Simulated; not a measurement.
Consider MnCl2 (Scacchite), space group R-3m.

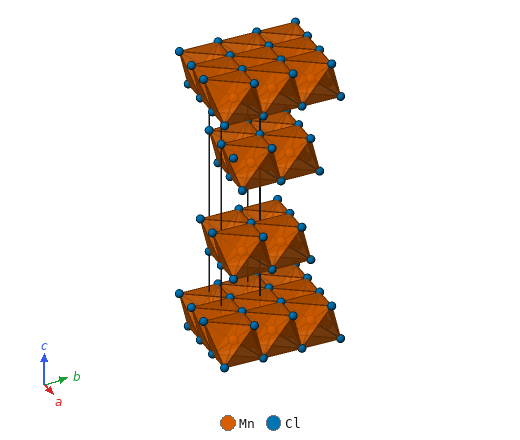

The structure (manganese orange, chlorine blue). Bonds to atoms that aren't drawn are left out. 2×2×1 conventional cells are drawn. Some periodic images of atoms are drawn too.

```yaml
crystal:
  lattice:
    - [1.84300, 1.06406, 5.82333]
    - [-1.84300, 1.06406, 5.82333]
    - [0.00000, -2.12811, 5.82333]
  atoms:
    - { symbol: Mn, position: [0.00000, 0.00000, 0.00000] }
    - { symbol: Cl, position: [0.25000, 0.25000, 0.25000] }
    - { symbol: Cl, position: [0.75000, 0.75000, 0.75000] }
```

Computed with an electronic-structure code: PBEsol with U = 4 eV on Mn d; plane-wave spin-polarised DFT, collinear, PAW, self-consistent single point; PAW set soft_1. Settings: cutoff 420 eV, 10×10×10 k-mesh, Fermi-Dirac occupations, smearing width 0.05 eV, search for lower states off, initial order ferro +, supercell matrix ([1, 0, 0], [0, 1, 0], [0, 0, 1]), start orbitals matrices of the lowest run, PAW set soft 1, starting moments 4.5 0 0 μB. The run is spin-polarised. Functional: PBEsol with U = 4 eV on Mn d. The cell is a database entry; whether it is the phase that this substance takes at low temperature was not checked, so the results belong to this structure alone. The program's own search for lower states was off in the run that this rests on.

The database entry behind the starting cell has ideal inner coordinates that were not refined, so it need not match the best structure at ambient conditions.

**Question.** Predict the site moment.

The site moments add up to 4.63 μB, near the cell's 5.00 μB; the rest lies between the atoms. Symmetry leaves 2 kinds of site among the 3 atoms, and equivalent atoms carry values of equal size. Of the site moment by atom, the largest in size is 4.51 μB, on Mn1.

Site moment by atom:

```
atom  site moment (μB)
 Mn1              4.51
 Cl2              0.06
 Cl3              0.06
```

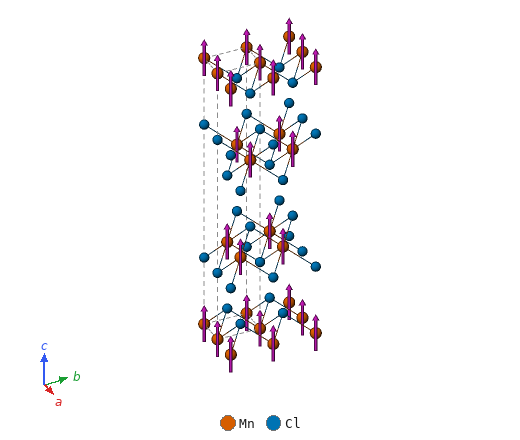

Site moment as arrows, the longest 4.51 μB. Up and down stand for the sign. Arrows give size and sign along the axis of quantisation, drawn up and down the page.

Run time: 13 s on 4 threads of Arm Neoverse V1, shared host (SCF, PBEsol+U, spin-polarised, MnCl2, 3 atoms, k-mesh 10×10×10, cutoff 420 eV).

[Logs and program files are shortened in this print: banners, set-up blocks, solver, clock and traceback lines can be left out without a mark of their own.]

[Logs are printed without paths, hosts, clocks, repeated set-up lines and the standing remarks that a program may print on its own settings, such as how far it seeks lower states.]

[Hosts, paths, dates, database ids (printed as entryN), source tags and the programs' standing remarks are cut or masked in the printed files.]

[Where a cell is said to come from a database of computed structures, the database is the Materials Project.]
